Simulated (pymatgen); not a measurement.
# PbSeO₄: X-ray and neutron lines compared

PbSeO₄ (space group Pnma, No. 62), with a = 8.592 Å, b = 5.630 Å and c = 7.129 Å. The two patterns below are simulations from the same structure, for Co Kα₁ radiation (1.7890 Å) and neutrons of 1.5402 Å (without magnetic scattering). The axis d doesn’t depend on the wavelength, so lines of the same planes stand at the same place.

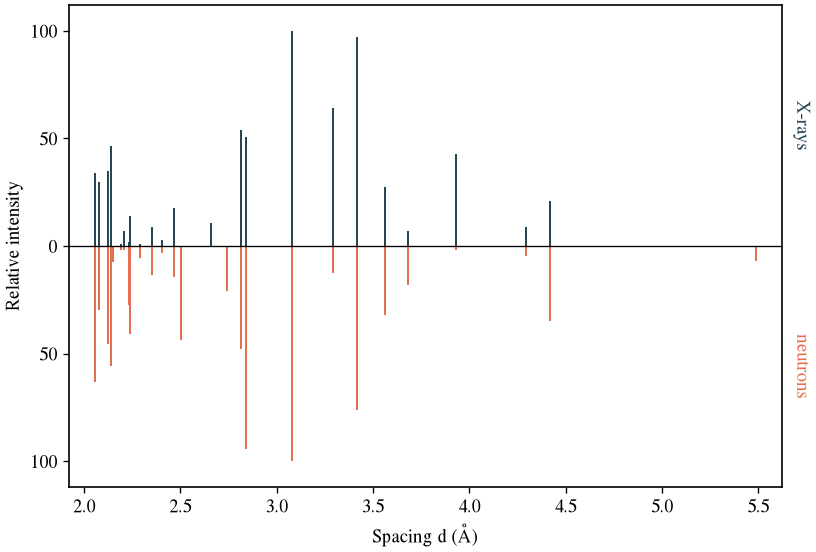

(211), at d = 3.080 Å, is the strongest line with both in the range shown. (112) goes from 51 % with X-rays to 94 % with neutrons. (102) goes from 64 % with X-rays to 13 % with neutrons. X-rays scatter from electrons, so Pb with 82 of them outweighs O with 8, and the atoms' scattering falls off towards small d. Neutrons scatter from nuclei, without such a fall-off, and with scattering lengths that have nothing to do with the number of electrons: 9.4 fm for Pb, 8.0 fm for Se and 5.8 fm for O. The X-ray pattern was computed with B factors of 0.6 to 1.1 Å², the neutron pattern with B factors of 0.8 to 1.3 Å². Both patterns are scaled to their strongest line in the range shown, and some weak lines are left out.

What the underlying runs cost (pymatgen, PbSeO4), all on 1 thread of Arm Neoverse V1, shared host:

| run | wall time |
| --- | --- |
| X-ray powder pattern | 1.5 s |
| neutron powder pattern | 1.5 s |
